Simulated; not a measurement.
# Density-of-states calculation of SnSb

The run: density-of-states calculation of SnSb (R-3m, 2 atoms in the cell). Method and program: DFT PBE0 form with exact-exchange fraction 0.3, scalar-relativistic, plane waves, PAW, no spin polarisation.

The structure derives from an entry of the Crystallography Open Database.

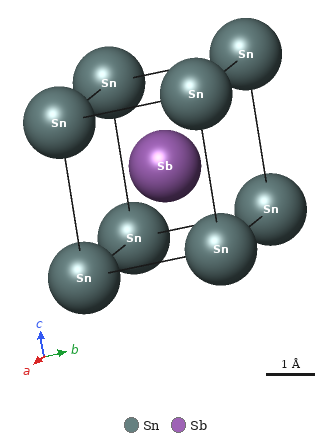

**Figure 1.** The structure (spheres-only view of the reduced cell, seen slightly off an axis). An atom can appear more than once, as a periodic image.

Input file
```yaml
crystal:
  lattice:
    - [2.1534136937, 1.2432739757, 3.573747192]
    - [-2.1534136937, 1.2432739757, 3.573747192]
    - [0.0, -2.4865479514, 3.573747192]
  atoms:
    - { symbol: Sn, position: [0.0, 0.0, 0.0] }
    - { symbol: Sb, position: [0.5, 0.5, 0.5] }
basis:
  ecutwfc: 420
  ecutrho_ratio: 4
kpoints:
  mp_grid: { grid: [6, 6, 6] }
hamiltonian:
  xc: { exchange: pbe, correlation: pbe, exx: { coeff: 0.3 } }
scf:
  occupations: { method: gaussian, width: 0.05 }
  n_extra_bands: 9
output:
  forces: true
  stress: true
  eigenvalues: true
  populations: true
  dos: { projected: true, de: 0.02 }
  write_density: true
  write_potential: true
  elf: true
  volumetric_format: npy
```

Hardware: 4 threads of Arm Neoverse V2, 24 GiB of memory available, shared host.

Command:
```bash
dft run input.yaml --threads 4 --pin off --max-ram 8192MiB --backend cpu --events-out ev --progress --plain --runs-dir out
```

The program's output
```
Warning: output.stress: scf.convergence.dr2_threshold = 1e-7 eV (the SCF's general default) is looser than the 2e-10 eV advised for a printed stress (1e-10 eV for each atom of the cell: 2). What an SCF threshold leaves in a stress goes as its square root, and in the free energy as the threshold itself, and one threshold admits the most on a small cell: of the crystals measured, under no hybrid functional and no lock of the moments, on runs that ended without the residual-converged pass, on stresses that held no estimate of that error, the worst erred by over 100 MPa in a component at 1e-7 eV an atom and by under 5 at 1e-10. Set scf.convergence.dr2_threshold to 2e-10 eV or tighter. The threshold is an SCF's pass mark: one that does not reach it within its budget of iterations ends unconverged, or closes short of it on a stop that the run arms, and scf.convergence.dr2_threshold's page says what that costs each kind of run
Warning: output.stress: scf.exx.energy_threshold = 1e-6 eV is looser than the 2e-8 eV advised for a stress under a hybrid functional (1e-8 eV for each atom of the cell: 2). Every SCF of the exchange loop can meet its threshold on dr2 while the loop round them stops early: no threshold on dr2 bounds what that leaves in the stress. Set scf.exx.energy_threshold to 2e-8 eV or tighter. The threshold is the loop's pass mark: a loop that does not reach it within its budget of cycles ends unconverged, and scf.exx.energy_threshold's page has the law
scf.n_extra_bands = 9 over 15 filled bands (N_el = 29.0): the run solves 24 bands
Engine: dft, aarch64-unknown-linux-gnu
Pseudopotentials: kind: paw
Pseudopotential: Sn, paw, valence charge 14, recommended cutoff 420 eV (normal), Sn.paw
Pseudopotential: Sb, paw, valence charge 15, recommended cutoff 420 eV (normal), Sb.paw
Functional definition: unnamed
  parameter a_1 = 0.3
  exchange = (1 - a_1)*pbe_x + a_1*exact_x
  correlation = pbe_c
Crystal: 2 atoms, lattice volume = 57.408 Å³
Basis set: ecut = 420 eV, 1115 PW (Γ), exchange–correlation on 60×60×60 points (8 copies of the dense FFT grid, shifted against one another)
Bands: 24, of which v1, the nominal top of the filled ones, is band 15 counted from 1 (14 counted from 0)
Symmetry: 12 space group operations
Space group: R-3m (ITA 166), of the structure as read, at distance tolerance 3.9e-5 Å
k-points: 32 of 216
Non-local potential: Sn, projectors of the file, l = 0: 2, l = 1: 2, l = 2: 2, l = 3: 2
Non-local potential: Sb, projectors of the file, l = 0: 2, l = 1: 2, l = 2: 2, l = 3: 2
PAW form: soft (Blöchl's): semilocal exchange-correlation on the pseudo side does not see the compensation charge
PAW frozen core: Sn, regenerated for the run's functional, and the local potential with it (the file was generated under x = pbe(κ = 0.804, μ = 0.2195149727645171), c = pbe(β = 0.06672455060314922))
PAW frozen core: Sb, regenerated for the run's functional, and the local potential with it (the file was generated under x = pbe(κ = 0.804, μ = 0.2195149727645171), c = pbe(β = 0.06672455060314922))
PAW one-centre angular grid: Sn, 590 points (default); XC on 64 Gauss nodes
PAW one-centre angular grid: Sb, 590 points (default); XC on 64 Gauss nodes
Initial density: superposition of atomic densities (neutral atoms: chi_scale 0, normalization atom), corrected by the library's trained network
Initial wavefunctions: pseudopotential atomic-orbital guess
Functional: x = pbe(κ = 0.804, μ = 0.2195149727645171), c = pbe(β = 0.06672455060314922), warm-up for x = 0.7 pbe(κ = 0.804, μ = 0.2195149727645171) + 0.3 exact, c = pbe(β = 0.06672455060314922)
SCF iter   1: F=—  HF=-12508.683989 eV  |F-HF|=—  |Δ(HF+E_count)|=         —  Δρ=1.24e-3  dr2=1.30e-3  ethr=1.77e-3  ⟨swp⟩=12.8  Hψ=3961  notcnv=0
preconditioner: auto → Kerker (q_TF=auto, 2.435 Å⁻¹)  [metal: Δε(μ)=0.006 eV  Ē_g=21.157 eV  σ=0.050 eV  W_gap=0.07  n_scr=14 (ndim 8)  ℏωp=21.4 eV  f_vac=0.000  D(μ)=1.90/eV (n_scr^D=14)]
SCF iter   2: F=—  HF=-12508.684287 eV  |F-HF|=—  |Δ(HF+E_count)|=   2.98e-4  Δρ=7.57e-4  dr2=5.13e-4  ethr=4.49e-6  ⟨swp⟩=3.9  Hψ=2033  notcnv=0  defer=11
iter 3 solved again at ethr=3.63e-8 eV; its pass at ethr=1.77e-6 eV (dr2=1.05e-5 eV) is discarded
SCF iter   3: F=—  HF=-12508.684209 eV  |F-HF|=—  |Δ(HF+E_count)|=   7.84e-5  Δρ=1.08e-4  dr2=1.00e-5  ethr=3.63e-8  ⟨swp⟩=3.7  Hψ=2792  notcnv=0  defer=4
SCF iter   4: F=—  HF=-12508.684210 eV  |F-HF|=—  |Δ(HF+E_count)|=   1.34e-6  Δρ=4.32e-5  dr2=1.87e-6  ethr=3.46e-8  ⟨swp⟩=3.1  Hψ=1325  notcnv=0  defer=2
SCF iter   5: F=—  HF=-12508.684210 eV  |F-HF|=—  |Δ(HF+E_count)|=   4.17e-7  Δρ=1.42e-5  dr2=1.14e-7  ethr=6.44e-9  ⟨swp⟩=3.8  Hψ=1415  notcnv=0  defer=2
SCF iter   6: F=—  HF=-12508.684211 eV  |F-HF|=—  |Δ(HF+E_count)|=   1.02e-7  Δρ=5.00e-6  dr2=1.04e-8  ethr=3.91e-10  ⟨swp⟩=4.0  Hψ=1832  notcnv=0  defer=1
SCF iter   7: F=—  HF=-12508.684211 eV  |F-HF|=—  |Δ(HF+E_count)|=   3.55e-9  Δρ=1.63e-6  dr2=1.13e-9  ethr=3.58e-11  ⟨swp⟩=3.3  Hψ=1710  notcnv=0  defer=1
SCF iter   8: F=-12508.684211 eV  HF=-12508.684211 eV  |F-HF|=3.64e-11  |Δ(HF+E_count)|=   2.62e-9  Δρ=4.16e-7  dr2=9.74e-11  ethr=3.88e-12  ⟨swp⟩=3.8  Hψ=1457  notcnv=0  defer=1
SCF 1 converged in 8 iterations: F = -12508.684211 eV  dr2 = 9.74e-11
  greatest PAW one-centre occupation: 0.995 electrons in one spin orbital (limit 2), on the Sb atom at site 1 (counted from 0), in its partial waves of l = 2
Initial density: handed on by an earlier stage of this run
Initial wavefunctions: those handed on with the density
Functional: x = 0.7 pbe(κ = 0.804, μ = 0.2195149727645171) + 0.3 exact, c = pbe(β = 0.06672455060314922)
Frozen-core exchange: fock
iter 1 solved again at ethr=2.66e-5 eV; its pass at ethr=1.00e-1 eV (dr2=7.71e-3 eV) is discarded
SCF iter   1: F=—  HF=-12516.722945 eV  |F-HF|=—  |Δ(HF+E_count)|=         —  Δρ=5.77e-3  dr2=1.08e-2  ethr=2.66e-5  ⟨swp⟩=5.0  Hψ=4498  notcnv=0
preconditioner: auto → none  [insulator: Δε(μ)=0.250 eV  Ē_g=14.741 eV  σ=0.050 eV  W_gap=0.67  n_scr=14 (ndim 8)  ℏωp=14.7 eV  f_vac=0.000  D(μ)=1.15/eV (n_scr^D=8)]
SCF iter   2: F=—  HF=-12516.720302 eV  |F-HF|=—  |Δ(HF+E_count)|=   2.64e-3  Δρ=2.30e-3  dr2=3.09e-3  ethr=2.66e-5  ⟨swp⟩=2.0  Hψ=1231  notcnv=0
SCF iter   3: F=—  HF=-12516.719931 eV  |F-HF|=—  |Δ(HF+E_count)|=   3.71e-4  Δρ=2.28e-4  dr2=1.50e-3  ethr=5.22e-6  ⟨swp⟩=2.6  Hψ=1262  notcnv=0
SCF iter   4: F=—  HF=-12516.719938 eV  |F-HF|=—  |Δ(HF+E_count)|=   7.03e-6  Δρ=4.14e-5  dr2=1.48e-3  ethr=4.70e-8  ⟨swp⟩=4.0  Hψ=2108  notcnv=0
SCF iter   5: F=—  HF=-12516.719937 eV  |F-HF|=—  |Δ(HF+E_count)|=   1.96e-7  Δρ=1.47e-5  dr2=2.65e-7  ethr=3.45e-9  ⟨swp⟩=3.8  Hψ=1602  notcnv=0  defer=1
SCF iter   6: F=-12516.719937 eV  HF=-12516.719937 eV  |F-HF|=6.54e-9  |Δ(HF+E_count)|=   1.15e-7  Δρ=5.15e-6  dr2=1.46e-8  ethr=9.14e-10  ⟨swp⟩=3.4  Hψ=1624  notcnv=0
SCF 2 converged in 6 iterations: F = -12516.719937 eV  dr2 = 1.46e-8
  greatest PAW one-centre occupation: 0.996 electrons in one spin orbital (limit 2), on the Sb atom at site 1 (counted from 0), in its partial waves of l = 2
hybrid outer 1: dexx = +8.983e-3 eV, tail = 4.51e-3 eV
Frozen-core exchange: fock
SCF iter   1: F=—  HF=-12516.730118 eV  |F-HF|=—  |Δ(HF+E_count)|=         —  Δρ=8.43e-4  dr2=3.45e-4  ethr=7.77e-5  ⟨swp⟩=2.5  Hψ=1557  notcnv=0
preconditioner: auto → none  [insulator: Δε(μ)=0.371 eV  Ē_g=14.745 eV  σ=0.050 eV  W_gap=0.68  n_scr=14 (ndim 8)  ℏωp=14.7 eV  f_vac=0.000  D(μ)=1.20/eV (n_scr^D=8)]
SCF iter   2: F=—  HF=-12516.730155 eV  |F-HF|=—  |Δ(HF+E_count)|=   3.68e-5  Δρ=1.33e-4  dr2=9.21e-5  ethr=8.23e-7  ⟨swp⟩=4.1  Hψ=1722  notcnv=0
SCF iter   3: F=—  HF=-12516.730154 eV  |F-HF|=—  |Δ(HF+E_count)|=   4.42e-7  Δρ=1.81e-5  dr2=8.33e-5  ethr=2.25e-8  ⟨swp⟩=4.2  Hψ=1633  notcnv=0  defer=2
SCF iter   4: F=—  HF=-12516.730465 eV  |F-HF|=—  |Δ(HF+E_count)|=   3.11e-4  Δρ=1.89e-4  dr2=4.94e-4  ethr=4.01e-10  ⟨swp⟩=5.3  Hψ=2994  notcnv=0  defer=1
SCF iter   5: F=—  HF=-12516.730457 eV  |F-HF|=—  |Δ(HF+E_count)|=   7.11e-6  Δρ=5.73e-5  dr2=4.40e-4  ethr=4.01e-10  ⟨swp⟩=4.9  Hψ=2478  notcnv=0
SCF iter   6: F=—  HF=-12516.730457 eV  |F-HF|=—  |Δ(HF+E_count)|=   3.97e-7  Δρ=2.39e-5  dr2=2.16e-7  ethr=4.01e-10  ⟨swp⟩=4.0  Hψ=1618  notcnv=0
SCF iter   7: F=—  HF=-12516.730457 eV  |F-HF|=—  |Δ(HF+E_count)|=   5.19e-8  Δρ=5.21e-6  dr2=1.04e-8  ethr=4.01e-10  ⟨swp⟩=2.3  Hψ=1243  notcnv=0
SCF iter   8: F=-12516.730457 eV  HF=-12516.730457 eV  |F-HF|=3.55e-10  |Δ(HF+E_count)|=  7.46e-11  Δρ=8.42e-7  dr2=3.65e-10  ethr=3.57e-11  ⟨swp⟩=4.1  Hψ=1744  notcnv=0
SCF 3 converged in 8 iterations: F = -12516.730457 eV  dr2 = 3.65e-10
  Residual-converged pass: ⟨swp⟩=3.0  Hψ=1500  notcnv=0  max |occ|·‖R‖ = 2.4e-6 eV (tolerance 2.4e-6 eV)  dr2=3.76e-10  dr2_onsite=1.05e-10  max |Δocc| = 8.6e-12
hybrid outer 2: dexx = +5.163e-4 eV, tail = 8.77e-4 eV, Δε = 1.90e-1 eV (about 1.18e-1 eV left of the loop's levels)
Frozen-core exchange: fock
SCF iter   1: F=—  HF=-12516.731101 eV  |F-HF|=—  |Δ(HF+E_count)|=         —  Δρ=2.21e-4  dr2=5.49e-3  ethr=1.51e-5  ⟨swp⟩=2.4  Hψ=1548  notcnv=0
preconditioner: auto → none  [insulator: Δε(μ)=0.071 eV  Ē_g=14.742 eV  σ=0.050 eV  W_gap=0.68  n_scr=14 (ndim 8)  ℏωp=14.7 eV  f_vac=0.000  D(μ)=0.96/eV (n_scr^D=0)]
SCF iter   2: F=—  HF=-12516.731080 eV  |F-HF|=—  |Δ(HF+E_count)|=   2.12e-5  Δρ=5.76e-5  dr2=1.49e-6  ethr=1.85e-7  ⟨swp⟩=3.0  Hψ=1301  notcnv=0
SCF iter   3: F=—  HF=-12516.731079 eV  |F-HF|=—  |Δ(HF+E_count)|=   3.19e-7  Δρ=1.75e-5  dr2=1.40e-7  ethr=5.13e-9  ⟨swp⟩=3.8  Hψ=1763  notcnv=0  defer=2
SCF iter   4: F=-12516.731079 eV  HF=-12516.731079 eV  |F-HF|=9.06e-10  |Δ(HF+E_count)|=   2.78e-8  Δρ=4.19e-6  dr2=7.58e-9  ethr=4.82e-10  ⟨swp⟩=3.2  Hψ=1624  notcnv=0  defer=10
SCF 4 converged in 4 iterations: F = -12516.731079 eV  dr2 = 7.58e-9
  Residual-converged pass: ⟨swp⟩=3.9  Hψ=1640  notcnv=0  max |occ|·‖R‖ = 2.4e-6 eV (tolerance 2.4e-6 eV)  dr2=7.16e-9  dr2_onsite=8.40e-10  max |Δocc| = 5.0e-11
hybrid outer 3: dexx = +1.978e-3 eV, tail = inf eV, Δε = 6.67e-2 eV (about 5.96e-1 eV left of the loop's levels), ΔF = 4.21e-30 eV/Å (tail inf)
Frozen-core exchange: fock
SCF iter   1: F=—  HF=-12516.733931 eV  |F-HF|=—  |Δ(HF+E_count)|=         —  Δρ=8.95e-5  dr2=1.59e-5  ethr=2.05e-4  ⟨swp⟩=2.0  Hψ=1531  notcnv=0
preconditioner: auto → none  [insulator: Δε(μ)=0.400 eV  Ē_g=14.743 eV  σ=0.050 eV  W_gap=0.83  n_scr=14 (ndim 8)  ℏωp=14.7 eV  f_vac=0.000  D(μ)=0.79/eV (n_scr^D=0)]
SCF iter   2: F=-12516.733928 eV  HF=-12516.733928 eV  |F-HF|=1.46e-8  |Δ(HF+E_count)|=   3.22e-6  Δρ=9.61e-6  dr2=6.96e-6  ethr=2.80e-8  ⟨swp⟩=3.2  Hψ=1332  notcnv=0  defer=2
SCF 5 stopped early in 2 iterations: F = -12516.733928 eV  dr2 = 6.96e-6
hybrid outer 4: dexx = +1.140e-4 eV, tail = inf eV, Δε = 2.85e-1 eV (about 4.39e-1 eV left of the loop's levels)
Frozen-core exchange: fock
SCF iter   1: F=—  HF=-12516.733264 eV  |F-HF|=—  |Δ(HF+E_count)|=         —  Δρ=3.08e-5  dr2=2.68e-5  ethr=2.40e-7  ⟨swp⟩=3.8  Hψ=1611  notcnv=0
preconditioner: auto → none  [insulator: Δε(μ)=0.441 eV  Ē_g=14.742 eV  σ=0.050 eV  W_gap=0.83  n_scr=14 (ndim 8)  ℏωp=14.7 eV  f_vac=0.000  D(μ)=0.79/eV (n_scr^D=0)]
SCF iter   2: F=—  HF=-12516.733264 eV  |F-HF|=—  |Δ(HF+E_count)|=   7.77e-8  Δρ=9.14e-6  dr2=2.62e-5  ethr=2.07e-9  ⟨swp⟩=3.9  Hψ=1632  notcnv=0
SCF iter   3: F=—  HF=-12516.734044 eV  |F-HF|=—  |Δ(HF+E_count)|=   7.80e-4  Δρ=2.07e-5  dr2=3.54e-7  ethr=1.26e-10  ⟨swp⟩=5.2  Hψ=2537  notcnv=0  defer=1
SCF iter   4: F=—  HF=-12516.734044 eV  |F-HF|=—  |Δ(HF+E_count)|=   9.61e-8  Δρ=2.08e-6  dr2=1.15e-7  ethr=1.26e-10  ⟨swp⟩=3.9  Hψ=1734  notcnv=0
SCF iter   5: F=—  HF=-12516.734045 eV  |F-HF|=—  |Δ(HF+E_count)|=   9.89e-7  Δρ=3.91e-6  dr2=1.39e-8  ethr=5.62e-12  ⟨swp⟩=5.2  Hψ=2462  notcnv=0  defer=3
SCF iter   6: F=-12516.734045 eV  HF=-12516.734045 eV  |F-HF|=3.64e-12  |Δ(HF+E_count)|=   4.06e-9  Δρ=3.42e-7  dr2=3.41e-9  ethr=5.62e-12  ⟨swp⟩=3.7  Hψ=1468  notcnv=0
SCF 6 converged in 6 iterations: F = -12516.734045 eV  dr2 = 3.41e-9
  Residual-converged pass: ⟨swp⟩=2.9  Hψ=1403  notcnv=0  max |occ|·‖R‖ = 1.4e-6 eV (tolerance 1.4e-6 eV)  dr2=3.41e-9  dr2_onsite=4.44e-12  max |Δocc| = 1.8e-14
```

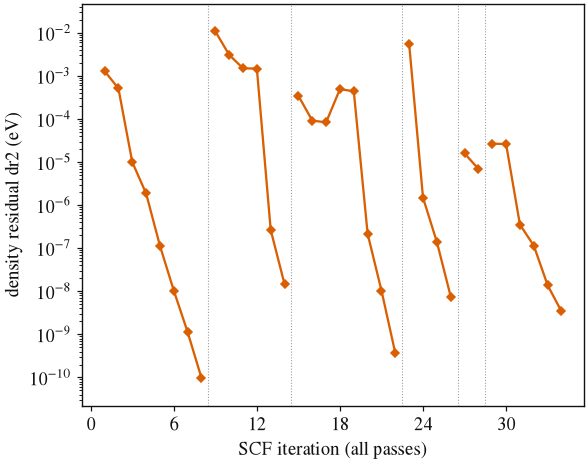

**Figure 2.** Convergence of the self-consistent field: density residual dr2 against the SCF iteration. The run starts with a semilocal functional; after that each stretch between dotted lines is one SCF of the hybrid functional between two exact rebuilds of the exchange operator by the outer loop. Early passes are stopped at a loose threshold. The 6 passes take 2 to 8 iterations each, 34 in all.

```
hybrid outer 5: dexx = +7.411e-7 eV, tail = 2.31e-8 eV, Δε = 6.92e-2 eV (about 1.30e-2 eV left of the loop's levels)
hybrid SCF converged: 5 outer / 26 inner (+8 warm-up), last move |dexx| = 7.41e-7 eV, tail = 2.31e-8 eV
Stability not checked: this state was not tested for a lower state beside it, because the functional holds exact exchange (a hybrid, or Hartree-Fock), whose exchange loop this test does not read (fock_operator; see scf.lower_state_search)
Free energy (F): -12516.734045 eV
Frozen-core exchange: fock
Harris-Foulkes:  -12516.734045 eV  (|F-HF|=3.64e-12)
Internal energy: -12516.733062 eV  (E = F + TS)
E sigma→0 (E₀):  -12516.733554 eV
Entropy (-TS):   -0.000982 eV (-0.491 meV/atom)
Fermi energy:    9.895942 eV
--- Per-component energies (eV) ---
  E_band       = -334.853599
  E_kinetic    = 392.060612
  E_local      = -2446.919886  (includes V_loc(G=0)·N_el)
  E_nonlocal   = 328.825795
  E_hartree    = 1259.450722
  E_xc         = -374.799517
  E_vxc        = -139.713031  (∫ρ·V_xc dr)
  E_exx        = -106.282620  (= α·E_x^exact, valence–valence)
  E_paw        = -8761.813137  (= ΣΔE_a)
  E_vpaw       = -775.443383  (= ΣTr[D̂ρ^β])
  E_aug_tail   = -0.000002  (compensation charges beyond the density's cutoff)
  E_ewald      = -2807.627876
  E_core_change = 0.372847  (= ΣΔE_core)
  E_smearing   = -0.000982  (= −TS)
  E_closure    = -0.000000  (closes the sum)
  Σ components = -12516.734045   (vs F -12516.734045, Δ=0.00e0)
--- Forces (eV/Å), atoms counted from 1 ---
  atom   1  Sn    -0.00000000     0.00000000     0.00000000
  atom   2  Sb     0.00000000    -0.00000000     0.00000000
  max |Σ_I F_I| component: 1.47e-29 eV/Å
--- Stress (GPa, compression-positive) ---
       -1.000875       0.000000       0.000000
       -0.000000      -1.000875       0.000000
       -0.000000       0.000000      -1.355858
  P = ⅓ Tr σ = -1.1192 GPa (-11.192 kbar)
--- Band table (eV; the first three rows and the last of 32) ---
  k-point 0: bands = ["-22.3581", "-22.3581", "-22.3397", "-22.3370", "-22.3370", "-14.7611", "-14.7611", "-14.7412", "-14.7412", "-14.7388", "-3.9774", "7.4956", "8.4552", "8.6902", "8.6902", "15.7566", "15.7566", "15.8246", "16.2116", "16.4415", "16.4415", "18.1269", "19.1166", "19.1166"]
  k-point 1: bands = ["-22.3574", "-22.3574", "-22.3389", "-22.3365", "-22.3360", "-14.7649", "-14.7643", "-14.7410", "-14.7396", "-14.7370", "-3.6166", "4.9155", "8.5926", "8.7805", "10.7769", "14.2550", "14.2623", "14.6525", "16.3512", "16.9169", "17.1364", "20.4072", "21.1046", "21.1487"]
  k-point 2: bands = ["-22.3564", "-22.3564", "-22.3370", "-22.3356", "-22.3339", "-14.7731", "-14.7716", "-14.7408", "-14.7355", "-14.7328", "-2.5679", "2.0424", "8.9090", "9.0451", "11.5374", "12.2641", "12.3119", "13.1809", "18.0469", "18.7967", "19.0219", "23.9197", "24.4751", "24.5087"]
  k-point 31: bands = ["-22.3555", "-22.3555", "-22.3376", "-22.3339", "-22.3339", "-14.7768", "-14.7768", "-14.7378", "-14.7334", "-14.7334", "-1.4715", "0.1390", "9.4512", "9.4512", "11.4205", "11.4205", "12.0975", "12.4859", "20.6739", "21.3718", "21.3962", "21.3962", "21.7209", "21.7209"]
--- Löwdin populations: 2 sites ---
  site symbol       q [e]
     0     Sn     13.9421
     1     Sb     14.9931
  spilling = 0.002232 (of n_electrons = 29.000000)
```

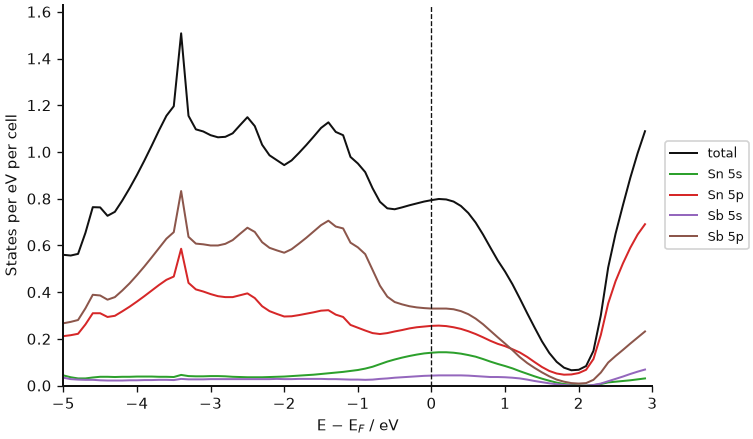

**Figure 3.** Density of states (projected on Löwdin-orthogonalised atomic shells), with energies from the Fermi level. There are states at the Fermi level: a metal at this level of theory.

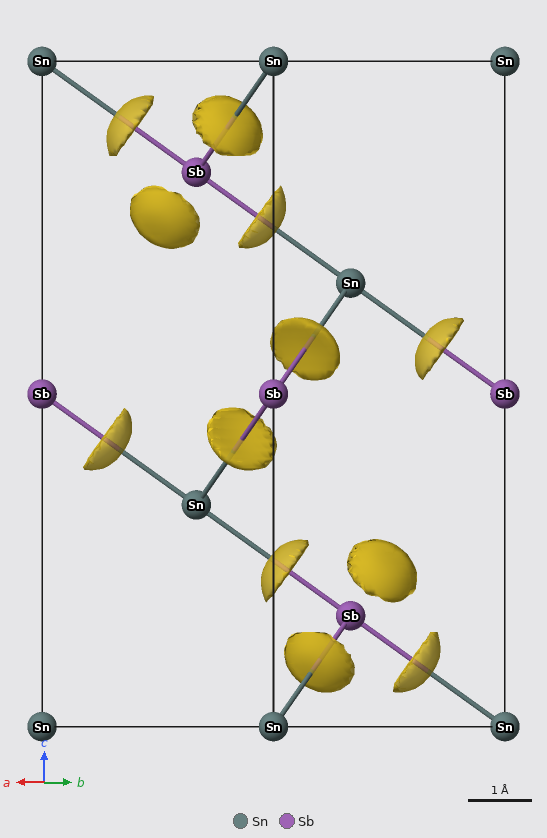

**Figure 4.** Isosurface of the ELF at 0.55 (yellow), seen along [110]. Only the valence region is drawn (cores and ρ < 0.01 e/Å³ removed). Sticks mark near contacts. The outline is the cell set on symmetry axes. Profiles from the grid: Sn–Sb (3.06 Å): the ELF peaks at about 0.60 between the atoms. Core electrons are frozen (PAW), so the fields are smoothed inside the atomic spheres.

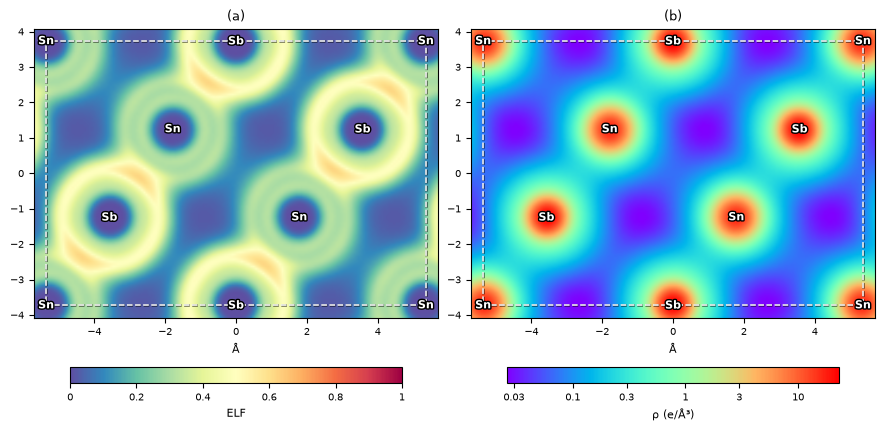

**Figure 5.** (a) electron localisation function; (b) valence pseudo-density on the (110) plane of the conventional cell. Sn–Sb (3.06 Å): ρ is about 0.26 e/Å³ halfway; the ELF peaks at about 0.60 between the atoms. Away from the nuclei the density in this plane falls to 0.03 e/Å³ at its lowest.

Key numbers

- outcome: converged
- space group (tolerance 0.01 Å): R-3m (166)
- electrons treated: 29
- free energy: −12516.7340 eV
- Fermi energy: 9.896 eV
- gap on the k-point mesh: none (metallic)
- pressure: −1.12 GPa
- largest force (length of the vector): under 0.001 eV/Å
- wall time: 29 s (CPU time 1.8 min)
- peak memory: 1.9 GiB

Remarks

Notes on the run: the exchange loop's threshold is looser than advised for the stress; the SCF threshold is looser than advised for the printed stress.
